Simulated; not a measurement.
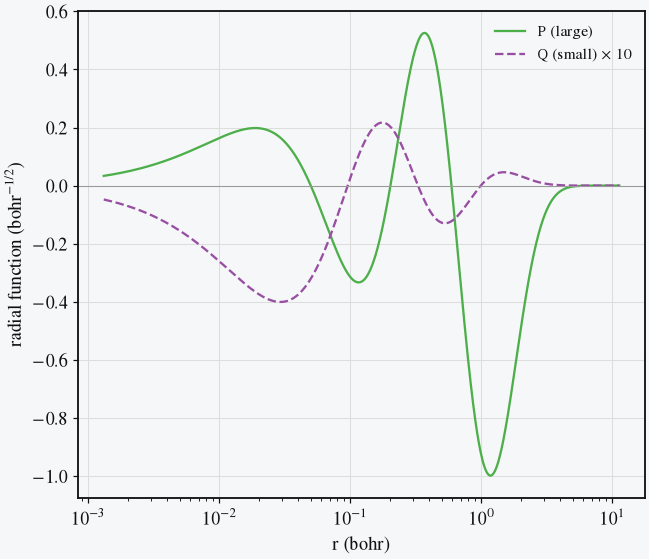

Sr⁺ (Z = 38, 37 electrons) in the configuration [Ar] 3d10 4s2 4p5 5s2 (4p1/2: 1, 4p3/2: 4). The calculation used the in-house radial solver at this level: Dirac Kohn-Sham, relativistic LDA (MacDonald-Vosko exchange, VWN5 correlation), spin-unpolarised, spherical densities, finite nucleus.

```
Z 38
configuration [Ar] 3d10 4s2 4p1 4p4 5s2
relativity Dirac
functional lda_x_rel,vwn5
spin unpolarised
j_filling energy
nucleus finite rms 4.224 fm
c 137.035999084
```

The plot shows the large and small radial components of one occupied spinor.

Which spinor (n, l, j) is it?

Answer. It is 4s1/2. The spinor has κ = −1: the large component has l = 0 and 3 radial nodes (r = 0.0501, 0.203 and 0.594 bohr), the small one has l = 1. The small component carries 0.019 % of the norm; ⟨r⟩ = 1.33 bohr and the eigenvalue is −52.8 eV. The nodes of P give n − l − 1 and its extent picks the shell; Q has as many nodes as P for κ < 0 and one more for κ > 0.

The run behind this took 0.1 s on one thread (processor not recorded).
